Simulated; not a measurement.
# Energy along a hop: V_F in KAsF₆

An F vacancy in KAsF₆ (R3̄), in a supercell of 64 atoms with charge +1. A path for an F atom between two relaxed sites was found by the nudged elastic band method with three images, the highest of which climbs to the saddle (PBEsol). Points are images; the line only guides the eye.

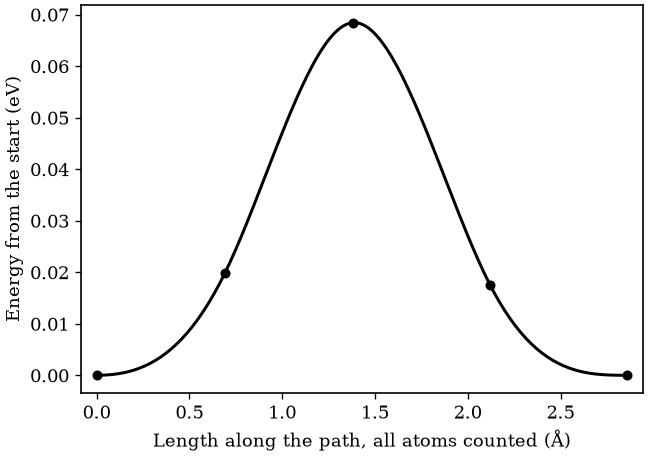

The barrier is 0.07 eV, the same both ways to within 0.01 eV. At the highest image the moving F atom is 1.71 Å from its nearest neighbour, an As atom, against 1.72 Å at the start. With an assumed attempt frequency of 10¹³ per second, that means about 7.1 × 10¹¹ hops per second at 300 K. No image-charge correction is applied; it largely cancels along a path at fixed charge. Whether KAsF₆ takes this structure at room conditions isn't tested here.

Unless a measurement is named, the values are calculated.

Measured cost: 3.6 min on 4 threads of Arm Neoverse V1, shared host (nudged elastic band, PBEsol, K8As8F47, 63 atoms, charge +1, k-mesh 1×1×1, cutoff 420 eV).
